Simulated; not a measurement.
# Relaxation around P on the F site in LiF

P on the F site in LiF, a crystal with space group Fm3̄m: neutral, in a supercell of 54 atoms whose total spin moment was set to 2 μB. The atoms were relaxed with PBEsol.

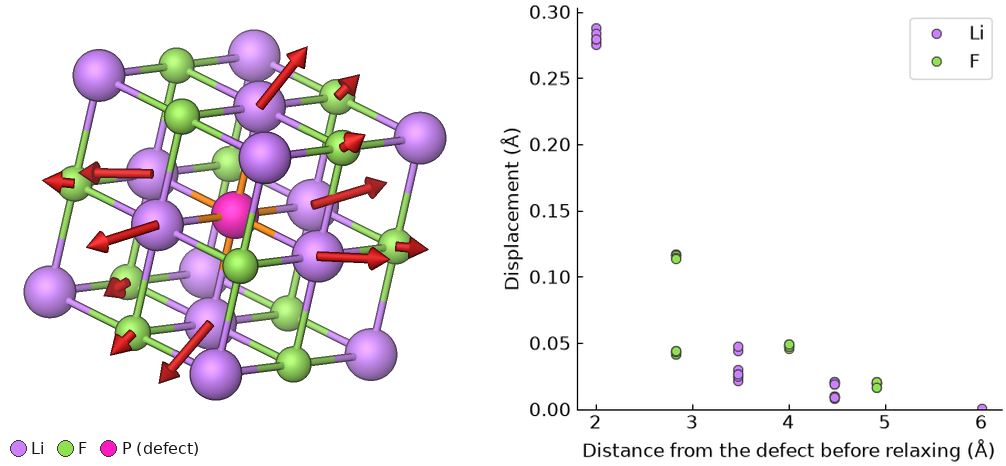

Left: the surroundings of the defect before relaxing, with arrows 5 times as long as the displacements. Right: how far each other atom moves.

The nearest neighbours of the P atom are six Li. Their distance from it grows from 2.00 to 2.26 Å on average. The largest displacement of another atom is 0.29 Å; beyond 4.2 Å, half the shortest distance between a defect and its periodic image, no atom moves by more than 0.03 Å.

Cost of the run (relaxation of atoms, PBEsol, spin-polarised, Li27PF26, 54 atoms, k-mesh 1×1×1, cutoff 420 eV): 57 s of wall time on 4 threads of Arm Neoverse V1, shared host.
